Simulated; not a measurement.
Single-point calculation of Pt (part 1 of 2)

The run: single-point calculation of Pt (slab, 27 atoms in the cell). Method and program: DFT, PBE, plane waves, PAW, no spin polarisation.

The structure derives from an entry of the Crystallography Open Database. Figures and captions count atoms from 1; the log counts them from 0 in places.

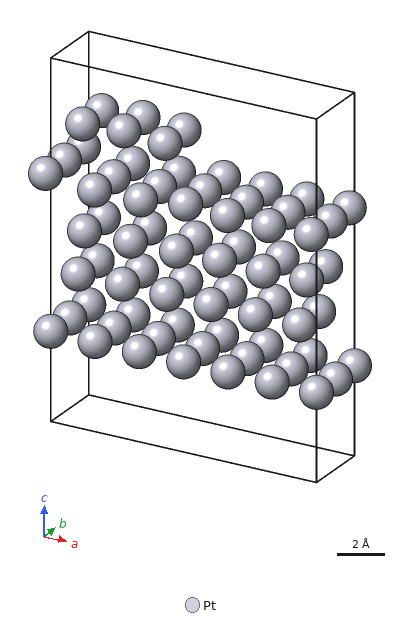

*The structure as given in the input (spheres-only view of the 1 × 2 repeat of the cell, with the vacuum cut short, seen slightly off an axis). An atom can appear more than once, as a periodic image.*

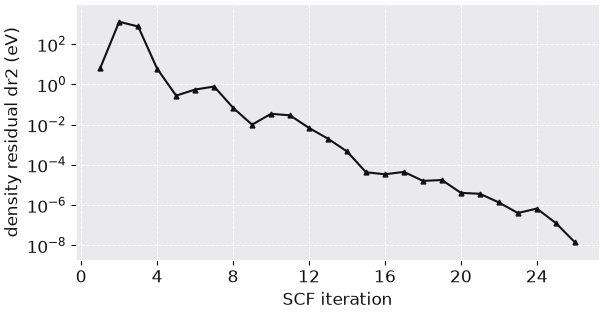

*Convergence of the self-consistent field: density residual dr2 against the SCF iteration.*

The residual falls unevenly and jumps up by a factor of two or more 3 times on the way down.

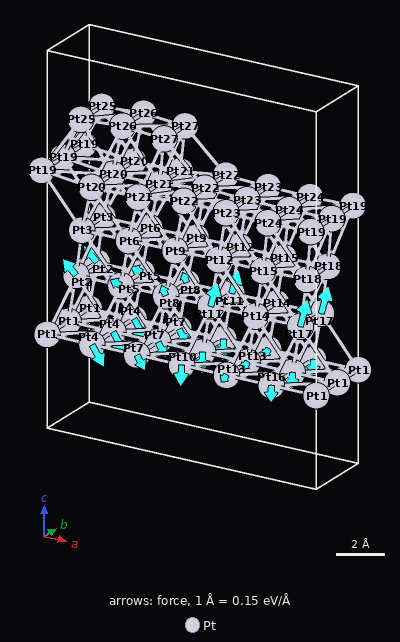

*Forces on the atoms as teal arrows (ball-and-stick view of the 1 × 2 repeat of the cell, with the vacuum cut short, seen slightly off an axis; atoms are numbered from 1 in the order of the input); the smallest are left out.*

The largest act on Pt17 (0.19 eV/Å); Pt4 (0.17 eV/Å); Pt11 (0.16 eV/Å); Pt10 (0.15 eV/Å), among others. The geometry is not a stationary point of this energy.

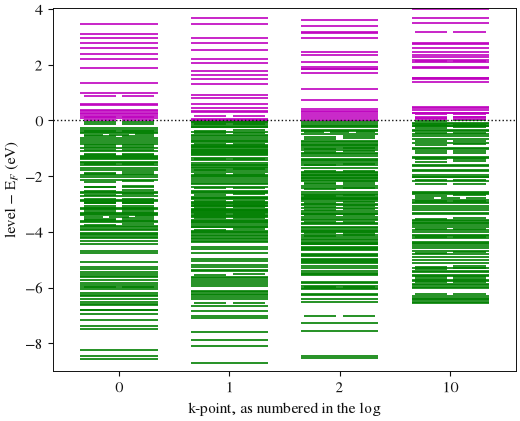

*Kohn–Sham levels near the Fermi level (dotted) at the few k-points that the log prints; levels within 0.02 eV of each other stand side by side.*

The system is metallic on the full mesh.

These pictures come from the run below.

## The input
```yaml
crystal:
  lattice:
    - [16.843767013, 0.0, 0.0]
    - [-1.4036472511, 2.4311883548, 0.0]
    - [0.0, 0.0, 21.1685854506]
  atoms:
    - { symbol: Pt, position: [0.0, 0.0, 0.0708597182] }
    - { symbol: Pt, position: [0.0555555556, 0.6666666668, 0.1791402818] }
    - { symbol: Pt, position: [0.1045162171, 0.3135486513, 0.285405943] }
    - { symbol: Pt, position: [0.1666666667, 1.0000000001, 0.0708597182] }
    - { symbol: Pt, position: [0.2222222222, 0.6666666666, 0.1791402818] }
    - { symbol: Pt, position: [0.276885081, 0.330655243, 0.2852014138] }
    - { symbol: Pt, position: [0.3333333333, 0.9999999999, 0.0708597182] }
    - { symbol: Pt, position: [0.3888888889, 0.6666666667, 0.1791402818] }
    - { symbol: Pt, position: [0.4482808374, 0.3448425121, 0.2859848392] }
    - { symbol: Pt, position: [0.5, 0.0, 0.0708597182] }
    - { symbol: Pt, position: [0.5555555556, 0.6666666668, 0.1791402818] }
    - { symbol: Pt, position: [0.6113373417, 0.3340120251, 0.2880792347] }
    - { symbol: Pt, position: [0.6666666667, 1.0000000001, 0.0708597182] }
    - { symbol: Pt, position: [0.7222222222, 0.6666666666, 0.1791402818] }
    - { symbol: Pt, position: [0.7759992703, 0.327997811, 0.2863559582] }
    - { symbol: Pt, position: [0.8333333333, -1.0e-10, 0.0708597182] }
    - { symbol: Pt, position: [0.8888888889, 0.6666666667, 0.1791402818] }
    - { symbol: Pt, position: [0.9401920518, 0.3205761553, 0.2891949671] }
    - { symbol: Pt, position: [-0.0162269829, -0.0486809488, 0.4003014202] }
    - { symbol: Pt, position: [0.1651965273, -0.004410418, 0.3874043601] }
    - { symbol: Pt, position: [0.3375084847, 0.0125254542, 0.3884594776] }
    - { symbol: Pt, position: [0.5063652042, 0.0190956127, 0.4009352663] }
    - { symbol: Pt, position: [0.6652511231, -0.0042466306, 0.3979243844] }
    - { symbol: Pt, position: [0.8232268553, -0.030319434, 0.397821372] }
    - { symbol: Pt, position: [0.069544766, 0.7086342981, 0.4936668612] }
    - { symbol: Pt, position: [0.2266624199, 0.6799872596, 0.5001013991] }
    - { symbol: Pt, position: [0.383642201, 0.6509266029, 0.4946806363] }
basis:
  ecutwfc: 420
  ecutrho_ratio: 6
kpoints:
  mp_grid: { grid: [2, 12, 1] }
hamiltonian:
  xc: pbe
scf:
  occupations: { method: gaussian, width: 0.1 }
  mixing: { preconditioner: local_kerker }
output:
  forces: true
  eigenvalues: true
efield:
  axis: 3
  dipole_correction: true
  ramp_width: 0.04
```

Command:
```bash
dft run input.yaml --threads 4 --pin off --max-ram 11264MiB --backend cpu --events-out ev --progress --plain --runs-dir out
```

## Log
```
Engine: dft, aarch64-unknown-linux-gnu
Pseudopotentials: kind: paw
Pseudopotential: Pt, paw, valence charge 18, recommended cutoff 420 eV (normal), Pt.paw
Functional definition: PBE
  parameter kappa = 0.804
  parameter beta = 0.06672455060314922
  exchange = pbe_x(kappa = kappa, mu = beta*pi^2/3)
  correlation = pbe_c(beta = beta)
Crystal: 27 atoms, lattice volume = 866.861 Å³
Basis set: ecut = 420 eV, 16967 PW (Γ), exchange–correlation on 288×48×360 points (8 copies of the dense FFT grid, shifted against one another)
Bands: 292, of which v1, the nominal top of the filled ones, is band 243 counted from 1 (242 counted from 0)
Symmetry: 2 space group operations
Space group: Pm (ITA 6), of the structure as read, at distance tolerance 9.5e-5 Å
k-points: 11 of 24 (time reversal used)
Non-local potential: Pt, projectors of the file, l = 0: 3, l = 1: 2, l = 2: 2, l = 3: 1
PAW form: soft (Blöchl's): semilocal exchange-correlation on the pseudo side does not see the compensation charge
PAW one-centre angular grid: Pt, 590 points (default); XC on 64 Gauss nodes
Initial density: superposition of atomic densities (neutral atoms: chi_scale 0, normalization atom), corrected by the library's trained network
Initial wavefunctions: pseudopotential atomic-orbital guess
Functional: x = pbe(κ = 0.804, μ = 0.2195149727645171), c = pbe(β = 0.06672455060314922)
SCF iter   1: F=—  HF=-338113.502642 eV  |F-HF|=—  |Δ(HF+E_count)|=         —  Δρ=9.86e-3  dr2=6.34e0  ethr=1.77e-3  p=0.014 e·Å  D=2.92e-3 V/Å  ΔV_dip=-0.06 eV  dr2_dipole=3.65e-1  V_vac-E_F(+/−)=5.17/5.23 eV  ⟨swp⟩=7.6  Hψ=13089  notcnv=0  defer=169
efield: sawtooth ramp at fractional position 0.7655 (placed from the atoms, in the widest stretch of the axis that holds none; the zero of the levels goes with the place), width 0.0400; the density the first Hamiltonian is built on has a dipole p = 0.014 e·Å; the dipole correction subtracts the counter field D = 2.92e-3 V/Å, which shifts the + side's vacuum level by -0.06 eV against the − side's; the planar-averaged density in the ramp window peaks in size at 1.9e-4 e/Å³
SCF iter   2: F=—  HF=-338130.795229 eV  |F-HF|=—  |Δ(HF+E_count)|=    1.73e1  Δρ=8.74e-2  dr2=1.29e3  ethr=1.30e-3  p=0.948 e·Å  D=1.98e-1 V/Å  ΔV_dip=-4.19 eV  dr2_dipole=8.74e2  V_vac-E_F(+/−)=2.93/7.09 eV  ⟨swp⟩=2.0  Hψ=4304  notcnv=0  defer=376  κ⁻¹=1.0e0(r=1)
SCF iter   3: F=—  HF=-338120.939956 eV  |F-HF|=—  |Δ(HF+E_count)|=    9.86e0  Δρ=6.93e-2  dr2=7.51e2  ethr=1.30e-3  p=-0.529 e·Å  D=-1.10e-1 V/Å  ΔV_dip=2.34 eV  dr2_dipole=4.92e2  V_vac-E_F(+/−)=6.61/4.29 eV  ⟨swp⟩=2.1  Hψ=5976  notcnv=0  defer=350  κ⁻¹=1.3e-2(r=2)
SCF iter   4: F=—  HF=-338113.460798 eV  |F-HF|=—  |Δ(HF+E_count)|=    7.48e0  Δρ=8.73e-3  dr2=6.01e0  ethr=1.30e-3  p=0.016 e·Å  D=3.38e-3 V/Å  ΔV_dip=-0.07 eV  dr2_dipole=8.08e-1  V_vac-E_F(+/−)=5.38/5.45 eV  ⟨swp⟩=2.7  Hψ=5706  notcnv=0  defer=276  κ⁻¹=3.1e-4(r=3)
SCF iter   5: F=—  HF=-338113.385736 eV  |F-HF|=—  |Δ(HF+E_count)|=   7.51e-2  Δρ=3.70e-3  dr2=2.75e-1  ethr=1.24e-3  p=0.041 e·Å  D=8.64e-3 V/Å  ΔV_dip=-0.18 eV  dr2_dipole=8.90e-4  V_vac-E_F(+/−)=5.35/5.53 eV  ⟨swp⟩=1.3  Hψ=3218  notcnv=0  defer=236  κ⁻¹=1.8e-5(r=4)
SCF iter   6: F=—  HF=-338113.374095 eV  |F-HF|=—  |Δ(HF+E_count)|=   1.16e-2  Δρ=3.10e-3  dr2=5.51e-1  ethr=5.65e-5  p=0.055 e·Å  D=1.14e-2 V/Å  ΔV_dip=-0.24 eV  dr2_dipole=2.72e-1  V_vac-E_F(+/−)=5.35/5.59 eV  ⟨swp⟩=2.0  Hψ=4033  notcnv=0  defer=250  κ⁻¹=3.3e-6(r=5)
SCF iter   7: F=—  HF=-338113.376161 eV  |F-HF|=—  |Δ(HF+E_count)|=   2.07e-3  Δρ=2.79e-3  dr2=7.79e-1  ethr=5.65e-5  p=0.061 e·Å  D=1.27e-2 V/Å  ΔV_dip=-0.27 eV  dr2_dipole=5.21e-1  V_vac-E_F(+/−)=5.36/5.63 eV  ⟨swp⟩=1.2  Hψ=2978  notcnv=0  defer=250  κ⁻¹=9.2e-7(r=6)
SCF iter   8: F=—  HF=-338113.370020 eV  |F-HF|=—  |Δ(HF+E_count)|=   6.14e-3  Δρ=1.31e-3  dr2=6.87e-2  ethr=5.65e-5  p=0.048 e·Å  D=1.01e-2 V/Å  ΔV_dip=-0.21 eV  dr2_dipole=4.09e-2  V_vac-E_F(+/−)=5.42/5.64 eV  ⟨swp⟩=1.0  Hψ=2825  notcnv=0  defer=250  κ⁻¹=9.1e-7(r=7)
SCF iter   9: F=—  HF=-338113.369157 eV  |F-HF|=—  |Δ(HF+E_count)|=   8.63e-4  Δρ=9.69e-4  dr2=9.91e-3  ethr=1.41e-5  p=0.043 e·Å  D=9.06e-3 V/Å  ΔV_dip=-0.19 eV  dr2_dipole=7.37e-5  V_vac-E_F(+/−)=5.44/5.63 eV  ⟨swp⟩=1.5  Hψ=3319  notcnv=0  defer=250  κ⁻¹=3.1e-7(r=8)
SCF iter  10: F=—  HF=-338113.369485 eV  |F-HF|=—  |Δ(HF+E_count)|=   3.28e-4  Δρ=8.39e-4  dr2=3.44e-2  ethr=2.04e-6  p=0.041 e·Å  D=8.51e-3 V/Å  ΔV_dip=-0.18 eV  dr2_dipole=1.96e-2  V_vac-E_F(+/−)=5.46/5.64 eV  ⟨swp⟩=2.0  Hψ=3481  notcnv=0  defer=250  κ⁻¹=1.8e-7(r=8)
SCF iter  11: F=—  HF=-338113.369983 eV  |F-HF|=—  |Δ(HF+E_count)|=   4.97e-4  Δρ=5.61e-4  dr2=2.88e-2  ethr=2.04e-6  p=0.042 e·Å  D=8.74e-3 V/Å  ΔV_dip=-0.18 eV  dr2_dipole=2.07e-2  V_vac-E_F(+/−)=5.47/5.65 eV  ⟨swp⟩=1.5  Hψ=2977  notcnv=0  defer=250  κ⁻¹=2.3e-6(r=8)
SCF iter  12: F=—  HF=-338113.369625 eV  |F-HF|=—  |Δ(HF+E_count)|=   3.58e-4  Δρ=3.45e-4  dr2=6.80e-3  ethr=2.04e-6  p=0.047 e·Å  D=9.80e-3 V/Å  ΔV_dip=-0.21 eV  dr2_dipole=2.47e-3  V_vac-E_F(+/−)=5.46/5.66 eV  ⟨swp⟩=1.5  Hψ=2905  notcnv=0  defer=250  κ⁻¹=2.2e-4(r=8)
SCF iter  13: F=—  HF=-338113.369631 eV  |F-HF|=—  |Δ(HF+E_count)|=   6.15e-6  Δρ=1.40e-4  dr2=1.99e-3  ethr=1.40e-6  p=0.047 e·Å  D=9.87e-3 V/Å  ΔV_dip=-0.21 eV  dr2_dipole=1.05e-3  V_vac-E_F(+/−)=5.46/5.67 eV  ⟨swp⟩=1.1  Hψ=2846  notcnv=0  defer=250  κ⁻¹=1.5e-4(r=8)
SCF iter  14: F=—  HF=-338113.369660 eV  |F-HF|=—  |Δ(HF+E_count)|=   2.89e-5  Δρ=8.55e-5  dr2=4.63e-4  ethr=4.08e-7  p=0.047 e·Å  D=9.84e-3 V/Å  ΔV_dip=-0.21 eV  dr2_dipole=2.65e-4  V_vac-E_F(+/−)=5.46/5.67 eV  ⟨swp⟩=1.1  Hψ=2853  notcnv=0  defer=250  κ⁻¹=8.3e-5(r=8)
SCF iter  15: F=—  HF=-338113.369681 eV  |F-HF|=—  |Δ(HF+E_count)|=   2.17e-5  Δρ=3.90e-5  dr2=4.28e-5  ethr=9.53e-8  p=0.047 e·Å  D=9.78e-3 V/Å  ΔV_dip=-0.21 eV  dr2_dipole=2.21e-5  V_vac-E_F(+/−)=5.46/5.67 eV  ⟨swp⟩=1.6  Hψ=3190  notcnv=0  defer=250  κ⁻¹=2.5e-5(r=8)
SCF iter  16: F=—  HF=-338113.368452 eV  |F-HF|=—  |Δ(HF+E_count)|=   1.23e-3  Δρ=2.99e-5  dr2=3.39e-5  ethr=8.82e-9  p=0.047 e·Å  D=9.82e-3 V/Å  ΔV_dip=-0.21 eV  dr2_dipole=2.29e-6  V_vac-E_F(+/−)=5.46/5.67 eV  ⟨swp⟩=1.6  Hψ=3976  notcnv=0  defer=269  κ⁻¹=6.4e-5(r=8)
SCF iter  17: F=—  HF=-338113.368453 eV  |F-HF|=—  |Δ(HF+E_count)|=   8.92e-7  Δρ=2.53e-5  dr2=4.46e-5  ethr=6.98e-9  p=0.047 e·Å  D=9.87e-3 V/Å  ΔV_dip=-0.21 eV  dr2_dipole=1.16e-5  V_vac-E_F(+/−)=5.46/5.67 eV  ⟨swp⟩=1.2  Hψ=2844  notcnv=0  defer=269  κ⁻¹=4.3e-5(r=8)
SCF iter  18: F=—  HF=-338113.368454 eV  |F-HF|=—  |Δ(HF+E_count)|=   1.33e-6  Δρ=1.32e-5  dr2=1.59e-5  ethr=6.98e-9  p=0.047 e·Å  D=9.89e-3 V/Å  ΔV_dip=-0.21 eV  dr2_dipole=7.98e-6  V_vac-E_F(+/−)=5.46/5.67 eV  ⟨swp⟩=1.0  Hψ=2825  notcnv=0  defer=269  κ⁻¹=4.7e-5(r=8)
SCF iter  19: F=—  HF=-338113.368455 eV  |F-HF|=—  |Δ(HF+E_count)|=   6.92e-7  Δρ=1.19e-5  dr2=1.76e-5  ethr=3.27e-9  p=0.047 e·Å  D=9.86e-3 V/Å  ΔV_dip=-0.21 eV  dr2_dipole=1.19e-5  V_vac-E_F(+/−)=5.46/5.67 eV  ⟨swp⟩=1.2  Hψ=2977  notcnv=0  defer=269  κ⁻¹=1.1e-5(r=8)
SCF iter  20: F=—  HF=-338113.368455 eV  |F-HF|=—  |Δ(HF+E_count)|=   8.39e-8  Δρ=7.79e-6  dr2=4.04e-6  ethr=3.27e-9  p=0.047 e·Å  D=9.88e-3 V/Å  ΔV_dip=-0.21 eV  dr2_dipole=2.22e-8  V_vac-E_F(+/−)=5.46/5.67 eV  ⟨swp⟩=1.2  Hψ=2855  notcnv=0  defer=269  κ⁻¹=1.7e-4(r=8)
SCF iter  21: F=—  HF=-338113.368455 eV  |F-HF|=—  |Δ(HF+E_count)|=   2.97e-7  Δρ=5.49e-6  dr2=3.64e-6  ethr=8.30e-10  p=0.047 e·Å  D=9.89e-3 V/Å  ΔV_dip=-0.21 eV  dr2_dipole=2.35e-6  V_vac-E_F(+/−)=5.46/5.67 eV  ⟨swp⟩=1.4  Hψ=2962  notcnv=0  defer=269  κ⁻¹=2.2e-4(r=8)
SCF iter  22: F=—  HF=-338113.368455 eV  |F-HF|=—  |Δ(HF+E_count)|=   1.00e-7  Δρ=3.36e-6  dr2=1.35e-6  ethr=7.50e-10  p=0.047 e·Å  D=9.88e-3 V/Å  ΔV_dip=-0.21 eV  dr2_dipole=8.48e-7  V_vac-E_F(+/−)=5.46/5.67 eV  ⟨swp⟩=1.1  Hψ=2828  notcnv=0  defer=269  κ⁻¹=4.4e-5(r=8)
SCF iter  23: F=—  HF=-338113.368455 eV  |F-HF|=—  |Δ(HF+E_count)|=   9.17e-8  Δρ=2.35e-6  dr2=4.02e-7  ethr=2.77e-10  p=0.047 e·Å  D=9.88e-3 V/Å  ΔV_dip=-0.21 eV  dr2_dipole=1.22e-7  V_vac-E_F(+/−)=5.46/5.67 eV  ⟨swp⟩=1.3  Hψ=2967  notcnv=0  defer=269  κ⁻¹=3.1e-4(r=8)
SCF iter  24: F=—  HF=-338113.368455 eV  |F-HF|=—  |Δ(HF+E_count)|=   4.31e-9  Δρ=2.13e-6  dr2=6.69e-7  ethr=8.27e-11  p=0.047 e·Å  D=9.88e-3 V/Å  ΔV_dip=-0.21 eV  dr2_dipole=4.45e-7  V_vac-E_F(+/−)=5.46/5.67 eV  ⟨swp⟩=1.3  Hψ=3056  notcnv=0  defer=269  κ⁻¹=5.6e-5(r=8)
SCF iter  25: F=—  HF=-338113.368455 eV  |F-HF|=—  |Δ(HF+E_count)|=   1.40e-8  Δρ=1.11e-6  dr2=1.28e-7  ethr=8.27e-11  p=0.047 e·Å  D=9.88e-3 V/Å  ΔV_dip=-0.21 eV  dr2_dipole=7.56e-8  V_vac-E_F(+/−)=5.46/5.67 eV  ⟨swp⟩=1.0  Hψ=2825  notcnv=0  defer=269  κ⁻¹=3.2e-5(r=8)
SCF iter  26: F=-338113.368455 eV  HF=-338113.368455 eV  |F-HF|=1.40e-8  |Δ(HF+E_count)|=   1.55e-8  Δρ=5.24e-7  dr2=1.42e-8  ethr=2.06e-11  p=0.047 e·Å  D=9.88e-3 V/Å  ΔV_dip=-0.21 eV  dr2_dipole=4.13e-9  V_vac-E_F(+/−)=5.46/5.67 eV  ⟨swp⟩=13.3  Hψ=11236  notcnv=0
SCF 1 converged in 26 iterations: F = -338113.368455 eV  dr2 = 1.42e-8
  greatest PAW one-centre occupation: 1.000 electrons in one spin orbital (limit 2), on the Pt atom at site 5 (counted from 0), in its partial waves of l = 0
SCF converged after 26 iterations
Stability not checked: this state was not tested for a lower state beside it, because the mixer in use, unlike msr1, does not test its closes by its own steps (another_mixer; see scf.mixing.algorithm and scf.lower_state_search)
Free energy (F): -338113.368455 eV
Harris-Foulkes:  -338113.368455 eV  (|F-HF|=1.40e-8)
Internal energy: -338113.108462 eV  (E = F + TS)
E sigma→0 (E₀):  -338113.238459 eV
Entropy (-TS):   -0.259993 eV (-9.629 meV/atom)
Fermi energy:    7.969073 eV
Dipole field:    D = 0.009924 V/Å  (p = 0.047542 e·Å, saw-weighted, corrected)
Work function:   Φ+ = 5.4559 eV   Φ− = 5.6660 eV
Levels:          The Fermi level and band energies are counted from a zero that moves with the ramp; work functions are not
--- Per-component energies (eV) ---
  E_band       = -10765.167136
  E_kinetic    = 17181.383389
  E_local      = -528059.324356  (includes V_loc(G=0)·N_el)
  E_nonlocal   = 5402.128936
  E_hartree    = 255322.754045
  E_xc         = -7046.873065
  E_vxc        = -8146.977896  (∫ρ·V_xc dr)
  E_paw        = -255258.171391  (= ΣΔE_a)
  E_vpaw       = -7790.227241  (= ΣTr[D̂ρ^β])
  E_aug_tail   = 0.002020  (compensation charges beyond the density's cutoff)
  E_efield     = 0.000236  (sawtooth field / dipole correction)
  E_vefield    = 2.369358  (∫n·V_field dr)
  E_ewald      = 174344.991723
  E_smearing   = -0.259993  (= −TS)
  E_closure    = -0.000000  (closes the sum)
  Σ components = -338113.368455   (vs F -338113.368455, Δ=0.00e0)
```

A run of the calculation behind this (27 atoms in its input) needed 2.2 min (wall time) on 4 threads of Intel Xeon Platinum 8375C (Ice Lake), with a peak memory of 6 GiB. The host was shared with other jobs. The program was a development build.
